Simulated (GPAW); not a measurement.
AlP (F-43m): refractive index against wavelength

The refractive index of AlP (F-43m) below the direct gap (3.34 eV on the mesh) is read from one computed spectrum, n = √(Re ε).

Cell: a, b, c = 3.854, 3.854, 3.854 Å (primitive vectors), 2 atoms.

Method: GPAW 26.7.0, PBE, RPA, k-mesh 16×16×16, local fields up to 50 eV, Lorentzian half width 0.15 eV.

Launch of the response step: `OMP_NUM_THREADS=1 python df.py`. The run took 33 s, its band step included, on 1 thread of Arm Neoverse V2 (shared host).

| wavelength (nm) | photon energy E (eV) | n |
| --- | --- | --- |
| 1550 | 0.800 | 2.7824 |
| 1310 | 0.946 | 2.7954 |
| 1064 | 1.165 | 2.8197 |
| 850 | 1.459 | 2.8622 |
| 700 | 1.771 | 2.9226 |
| 633 | 1.959 | 2.9680 |
| 532 | 2.331 | ? |

In the single-oscillator model n² − 1 = E₀E_d/(E₀² − E²), so 1/(n² − 1) = E₀/E_d − E²/(E₀E_d) is linear in E².

Working, on the rows shown:

| x = E² (eV²) | y = 1/(n² − 1) |
| --- | --- |
| 0.639837 | 0.148329 |
| 0.895757 | 0.146751 |
| 1.35784 | 0.14387 |
| 2.12762 | 0.13904 |
| 3.13716 | 0.132598 |
| 3.83641 | 0.128057 |

Means: x̄ = 1.9991, ȳ = 0.13977. Σ(x − x̄)(y − ȳ) = -0.05174, Σ(x − x̄)² = 8.164. Slope = -0.05174 / 8.164 = -0.006338; intercept = ȳ − slope · x̄ = 0.15245. Turned back into n, the line misses the rows shown by at most 0.00074.

Task: Predict the last column of the withheld row from the fit.

Result: At x = 5.4314 the line gives y = 0.11802, that is 3.0779. The run gave 3.0843, so the extrapolation is off by 0.0064, 2 % of the range in the table.

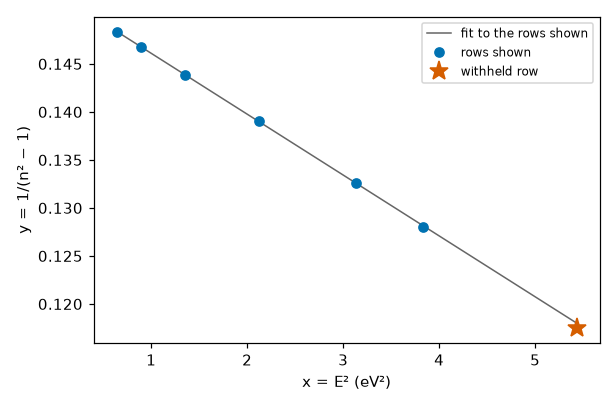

Refitted with all rows, the slope is -0.006427 and the intercept 0.15259. These give E₀ = √(intercept/−slope) = 4.87 eV and E_d = E₀/intercept = 31.9 eV; E₀ is 1.5 times the direct gap. The electronic limit at long wavelengths, without lattice vibrations, is n = √(1 + 1/intercept) = 2.748. The cell comes from an older database entry, whose edges can be off by a per cent or so. Excitons are left out; PBE gaps are as a rule too small. The values come from a sum over the points of one k-mesh and carry its error, which grows as the direct gap shrinks.
